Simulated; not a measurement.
# SiN (doublet): the correlation ladder at distance Si1–N2 = 3.370 Å, cc-pVDZ, part 2 of 2

Gaussian basis; cc-pVDZ, core rule «outside noble gas», up to 6 orbitals frozen.

### Step 8. CASSCF and MRCISD+Q, 3 electrons in 3 orbitals

in.yaml

```yaml
crystal:
  periodic: [false, false, false]
  atoms:
    - {symbol: Si, position_ang: [0.000000, 0.000000, 0.000000]}
    - {symbol: N, position_ang: [0.000000, 0.000000, 3.370000]}
basis:
  gaussian: {orbitals: cc-pVDZ}
magnetization: {spin_polarized: false, initial_magnetization: 1}
correlation: {method: fic_mrcisd_q, electrons: outside_noble_gas, active_space: {window: {electrons: 3, orbitals: 3}}}
```

Started as:

```console
> dft run in.yaml --threads 1 --pin off --events-out ev --progress --plain --max-ram 2393MiB
```

Output, cut to the lines that bear on the results:

```text
Functional definition: HF
  name "HF"
  cite "Fock, Z. Phys. 61, 126 (1930) doi:10.1007/BF01340294"
  parent pbe
[...]
323 factors; integrals over basis functions are off by at most 6.6e-4 eV
[...]
mean field -9334.74644326 eV, -343.0456044713 hartree, gradient 8.2e-7 eV, S^2 0.750000; 25 other end points of the search recorded, 0 dependent functions left out
reference -9334.74644326 eV, -343.0456044713 hartree; 11, 10 occupied and 21, 22 virtual orbitals, 323 factors
state -9336.23579672 eV, -343.1003372015 hartree
contracted CI cycle   1: correlation 0.00000000 eV, 0.0000000000 hartree, residual 1.68e1 eV
contracted CI cycle   2: correlation -4.41739382 eV, -0.1623362287 hartree, residual 2.27e0 eV
contracted CI cycle   3: correlation -4.54154706 eV, -0.1668987762 hartree, residual 7.21e-1 eV
contracted CI cycle   4: correlation -4.56039950 eV, -0.1675915905 hartree, residual 5.18e-1 eV
[...]
contracted CI cycle  11: correlation -5.90471188 eV, -0.2169941594 hartree, residual 1.34e-2 eV
contracted CI cycle  12: correlation -5.90471763 eV, -0.2169943706 hartree, residual 7.13e-3 eV
contracted CI cycle  13: correlation -5.90471898 eV, -0.2169944202 hartree, residual 3.36e-3 eV
contracted CI cycle  14: correlation -5.90471929 eV, -0.2169944315 hartree, residual 1.63e-3 eV
contracted CI cycle  15: correlation -5.90471938 eV, -0.2169944349 hartree, residual 1.15e-3 eV
contracted CI cycle  16: correlation -5.90471943 eV, -0.2169944366 hartree, residual 7.61e-4 eV
contracted CI cycle  17: correlation -5.90471944 eV, -0.2169944372 hartree, residual 4.06e-4 eV
state -9333.89402354 eV, -343.0142786244 hartree; corrected -9341.32181820 eV, -343.2872450437 hartree
state -9336.21789565 eV, -343.0996793493 hartree; corrected -9341.41315220 eV, -343.2906015059 hartree
WARN: the results are in doubt because another end's mean lies 0.018 eV lower, and its corrected mean 0.021 eV higher
Total energy: -9341.41315220 eV, -343.2906015059 hartree
In doubt: another end's mean lies 0.018 eV lower, and its corrected mean 0.021 eV higher
```

Run time: 8 s. Hardware: 1 thread of Arm Neoverse V1, shared host.

From the report: 5 determinants; active occupations 1.35, 1.00, 0.65. Mind the lines of doubt at the end of the log.

### Step 9. CASSCF and NEVPT2, 3 electrons in 3 orbitals

in.yaml: that of step 8 with these lines changed.

```diff
@@ -8,2 +8,2 @@
 magnetization: {spin_polarized: false, initial_magnetization: 1}
-correlation: {method: fic_mrcisd_q, electrons: outside_noble_gas, active_space: {window: {electrons: 3, orbitals: 3}}}
+correlation: {method: sc_nevpt2, electrons: outside_noble_gas, active_space: {window: {electrons: 3, orbitals: 3}}}
```

Launched as before.

Output, cut to the lines that bear on the results:

```text
Functional definition: HF
  name "HF"
  cite "Fock, Z. Phys. 61, 126 (1930) doi:10.1007/BF01340294"
  parent pbe
[...]
323 factors; integrals over basis functions are off by at most 6.6e-4 eV
[...]
mean field -9334.74644326 eV, -343.0456044713 hartree, gradient 8.2e-7 eV, S^2 0.750000; 25 other end points of the search recorded, 0 dependent functions left out
reference -9334.74644326 eV, -343.0456044713 hartree; 11, 10 occupied and 21, 22 virtual orbitals, 323 factors
state -9336.23579672 eV, -343.1003372015 hartree
state -9336.23579672 eV, -343.1003372015 hartree; corrected -9339.96213832 eV, -343.2372777294 hartree
state -9336.21789565 eV, -343.0996793493 hartree
state -9336.21789565 eV, -343.0996793493 hartree; corrected -9339.96801015 eV, -343.2374935153 hartree
state -9336.21789565 eV, -343.0996793493 hartree; corrected -9339.96801015 eV, -343.2374935153 hartree
state -9333.89402354 eV, -343.0142786244 hartree
state -9333.89402354 eV, -343.0142786244 hartree; corrected -9338.92920771 eV, -343.1993182299 hartree
state -9336.21789565 eV, -343.0996793493 hartree; corrected -9339.96801015 eV, -343.2374935153 hartree
WARN: the results are in doubt because another end's mean lies 0.018 eV lower, and its corrected mean 0.006 eV higher
Total energy: -9339.96801015 eV, -343.2374935153 hartree
In doubt: another end's mean lies 0.018 eV lower, and its corrected mean 0.006 eV higher
```

Run time: 7 s. Hardware: 1 thread of Arm Neoverse V1, shared host.

From the report: 5 determinants; active occupations 1.35, 1.00, 0.65. Mind the lines of doubt at the end of the log.

### Step 10. CASSCF and MRCISD+Q, 9 electrons in 8 orbitals

in.yaml

```yaml
crystal:
  periodic: [false, false, false]
  atoms:
    - {symbol: Si, position_ang: [0.000000, 0.000000, 0.000000]}
    - {symbol: N, position_ang: [0.000000, 0.000000, 3.370000]}
basis:
  gaussian: {orbitals: cc-pVDZ}
magnetization: {spin_polarized: false, initial_magnetization: 1}
correlation: {method: fic_mrcisd_q, electrons: outside_noble_gas, active_space: {window: {electrons: 9, orbitals: 8}, shells: [{species: "N", l: s, shell: 2}, {species: "N", l: p, shell: 2}, {species: Si, l: s, shell: 3}, {species: Si, l: p, shell: 3}]}}
```

The command is unchanged.

Output, cut to the lines that bear on the results:

```text
Functional definition: HF
  name "HF"
  cite "Fock, Z. Phys. 61, 126 (1930) doi:10.1007/BF01340294"
  parent pbe
[...]
552 factors; integrals over basis functions are off by at most 7.9e-8 eV
[...]
mean field -9334.74645283 eV, -343.0456048230 hartree, gradient 8.2e-7 eV, S^2 0.750000; 25 other end points of the search recorded, 0 dependent functions left out
reference -9334.74645283 eV, -343.0456048230 hartree; 11, 10 occupied and 21, 22 virtual orbitals, 552 factors
state -9340.31213518 eV, -343.2501398769 hartree
contracted CI cycle   1: correlation 0.00000000 eV, 0.0000000000 hartree, residual 1.58e1 eV
contracted CI cycle   2: correlation -3.68836526 eV, -0.1355449233 hartree, residual 2.13e0 eV
contracted CI cycle   3: correlation -3.76290058 eV, -0.1382840458 hartree, residual 4.45e-1 eV
contracted CI cycle   4: correlation -3.76648249 eV, -0.1384156785 hartree, residual 1.12e-1 eV
contracted CI cycle   5: correlation -3.76668803 eV, -0.1384232320 hartree, residual 2.38e-2 eV
contracted CI cycle   6: correlation -3.76669840 eV, -0.1384236129 hartree, residual 8.08e-3 eV
contracted CI cycle   7: correlation -3.76669937 eV, -0.1384236488 hartree, residual 2.51e-3 eV
contracted CI cycle   8: correlation -3.76669947 eV, -0.1384236525 hartree, residual 5.35e-4 eV
state -9340.31213518 eV, -343.2501398769 hartree; corrected -9344.35608563 eV, -343.3987523150 hartree
Total energy: -9344.35608563 eV, -343.3987523150 hartree
Checks for a lower state left out: starts, orbital_swaps
```

Wall time 6 s (1 thread of Arm Neoverse V1, shared host).

From the report: 980 determinants; active occupations 2.00, 1.96, 1.27, 1.07, 1.00, 0.93, 0.73, 0.04.

### Step 11. CASSCF and NEVPT2, 9 electrons in 8 orbitals

in.yaml

```yaml
crystal:
  periodic: [false, false, false]
  atoms:
    - {symbol: Si, position_ang: [0.000000, 0.000000, 0.000000]}
    - {symbol: N, position_ang: [0.000000, 0.000000, 3.370000]}
basis:
  gaussian: {orbitals: cc-pVDZ}
magnetization: {spin_polarized: false, initial_magnetization: 1}
correlation: {method: sc_nevpt2, electrons: outside_noble_gas, active_space: {window: {electrons: 9, orbitals: 8}, shells: [{species: "N", l: s, shell: 2}, {species: "N", l: p, shell: 2}, {species: Si, l: s, shell: 3}, {species: Si, l: p, shell: 3}]}}
```

Same command.

Output, cut to the lines that bear on the results:

```text
Functional definition: HF
  name "HF"
  cite "Fock, Z. Phys. 61, 126 (1930) doi:10.1007/BF01340294"
  parent pbe
[...]
552 factors; integrals over basis functions are off by at most 7.9e-8 eV
[...]
mean field -9334.74645283 eV, -343.0456048230 hartree, gradient 8.2e-7 eV, S^2 0.750000; 25 other end points of the search recorded, 0 dependent functions left out
reference -9334.74645283 eV, -343.0456048230 hartree; 11, 10 occupied and 21, 22 virtual orbitals, 552 factors
state -9340.31213518 eV, -343.2501398769 hartree
state -9340.31213518 eV, -343.2501398769 hartree; corrected -9343.39382978 eV, -343.3633900647 hartree
Total energy: -9343.39382978 eV, -343.3633900647 hartree
Checks for a lower state left out: starts, orbital_swaps
```

Run time: 4.7 s. Hardware: 1 thread of Arm Neoverse V1, shared host.

From the report: 980 determinants; active occupations 2.00, 1.96, 1.27, 1.07, 1.00, 0.93, 0.73, 0.04.

### Step 12. Natural occupations

Natural occupations of the CASSCF valence state about the gap (report; correlated orbitals 1 to 8): 2.000, 1.959, 1.272, 1.067, 1.000, 0.934, 0.726, 0.044. The count of effectively unpaired electrons, Σ n²(2 − n)², is 4.71; a single determinant of this spin has 1.

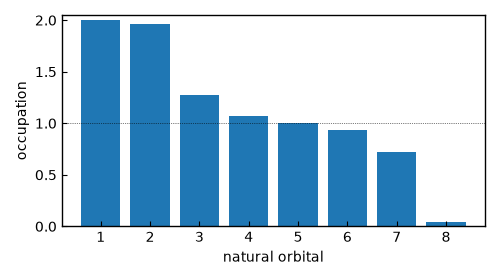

Natural occupations of the CASSCF valence state.

### Step 13. The ladder

No level here is safe as a reference; UCCSDT(Q) serves as a yardstick only. Rows without a time come out of other runs: HF, MP2 and CCSD of CCSD(T), CCSDT of CCSDT(Q), CASSCF and MRCISD of the multireference runs.

Differences are taken before rounding.

```tsv
method	energy from the lowest RHF (kJ/mol)	from UCCSDT(Q) (kJ/mol)	time
UHF	-514.3	+408.0	0.54 s
RMP2	-1086.1	-163.8	
UMP2	-820.0	+102.3	
CISD	-527.3	+394.9	2.9 s
RCCSD	-908.0	+14.2	
UCCSD	-913.1	+9.1	
RCCSD(T)	-940.8	-18.6	11 s
UCCSD(T)	-918.1	+4.2	6.5 s
BCCD(T)	-916.9	+5.3	15 s
UCCSDT	-921.4	+0.9	
UCCSDT(Q)	-922.3	0	18 s
CASSCF valence	-537.0	+385.3	
NEVPT2 valence	-834.3	+87.9	4.7 s
MRCISD valence	-900.4	+21.8	
MRCISD+Q valence	-927.2	-4.9	6 s
```

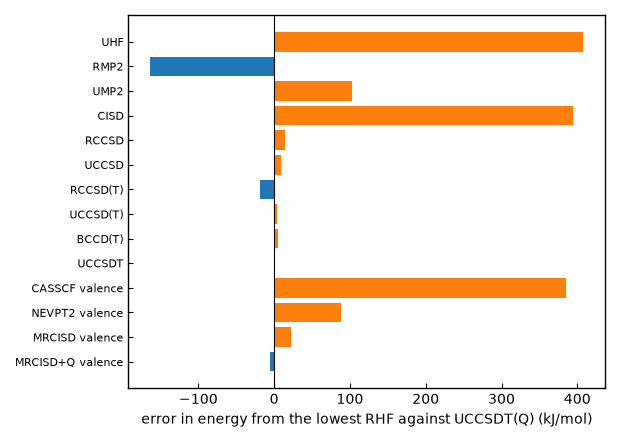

Deviations from UCCSDT(Q), method by method.

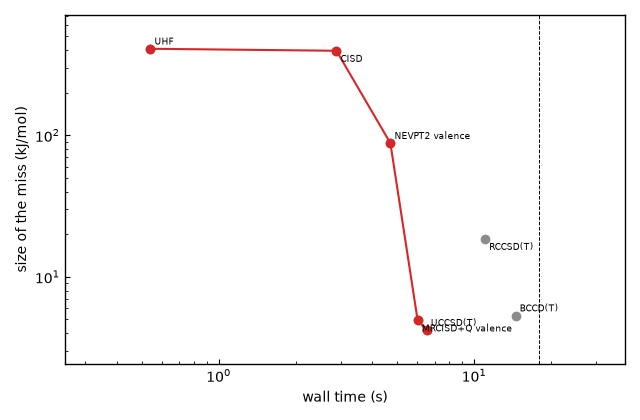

Accuracy for the time spent; red marks the levels that beat every quicker one drawn (of those quicker than the yardstick), and the dashed line is the time of UCCSDT(Q). Times are from a shared host.

Left out of the table: CASSCF pair, NEVPT2 pair, MRCISD pair, MRCISD+Q pair (the active space lost an orbital or holds another state than full CI finds).

Left out of the table: RHF (another determinant or state than the rows shown).

The program flags RCCSD(T), BCCD(T) as in doubt (see the logs), so those rows may rest on another solution; read them beside their warnings.

### Step 14. What came out

What follows sums up all 2 parts.

```
                       quantity          value
 UCCSDT(Q) below the RHF energy     -9.5586 eV
            RMP2 from UCCSDT(Q)  -163.8 kJ/mol
            UMP2 from UCCSDT(Q)  +102.3 kJ/mol
           RCCSD from UCCSDT(Q)   +14.2 kJ/mol
        RCCSD(T) from UCCSDT(Q)   -18.6 kJ/mol
        UCCSD(T) from UCCSDT(Q)    +4.2 kJ/mol
  NEVPT2 valence from UCCSDT(Q)   +87.9 kJ/mol
MRCISD+Q valence from UCCSDT(Q)    -4.9 kJ/mol
                  T1 diagnostic          0.457
 effectively unpaired electrons           4.71
```

RCCSD(T) lands -18.6 kJ/mol from the yardstick (2.0 % of the correlation energy). CCSD(T) misses by -18.6 kJ/mol on the restricted determinant and by +4.2 kJ/mol on the unrestricted one; the two need not hold the same state or core. With 4.7 effectively unpaired electrons against 1 the state is strongly multireference. Coupled cluster took another determinant than the lowest Hartree-Fock one. Warnings: spin contamination; coupled cluster took another determinant than the lowest; large T1 diagnostic.
